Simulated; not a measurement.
# The band structure of MoTe₂, by element

A single layer of MoTe₂ with a hexagonal cell, 3.6 Å from its lowest to its highest nuclei, with a = 3.561 Å in the plane. Computed with r²SCAN and spin–orbit coupling (a plane-wave cutoff of 500 eV and 12 × 12 × 1 k-points). The size of the dots shows how much of each state lies on each element, as shares of the weight projected on atoms.

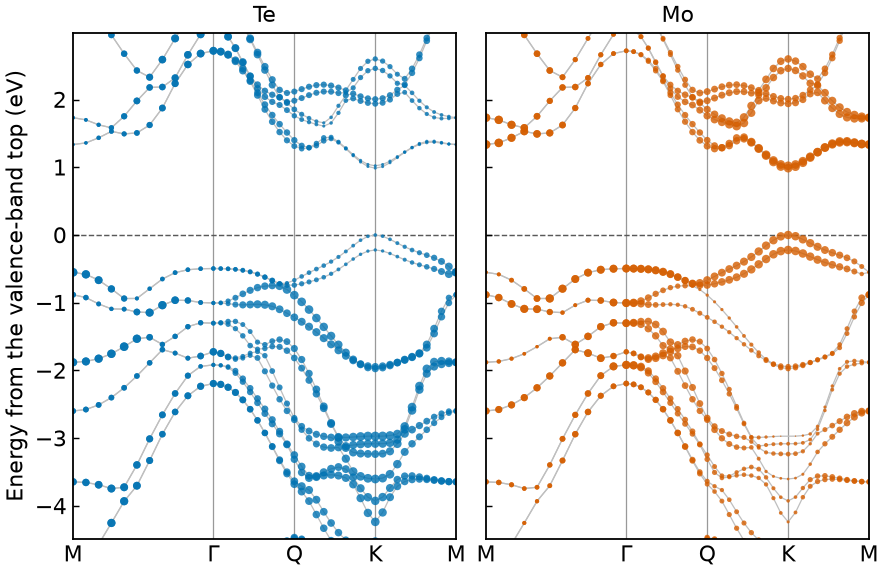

At the valence-band top, at K, 85 % of the weight lies on Mo and 15 % on Te. At the conduction-band bottom, at K, 90 % of the weight lies on Mo and 10 % on Te. Both band edges lie at K on this path. The gap is 0.99 eV and direct on this path, to within 0.01 eV.

The run (SCF, fields at the nuclei and bands, r2SCAN, spin-orbit, Te2Mo, 3 atoms, k-mesh 12×12×1, cutoff 500 eV) took 1.7 min on 4 threads of Arm Neoverse V2, shared host.
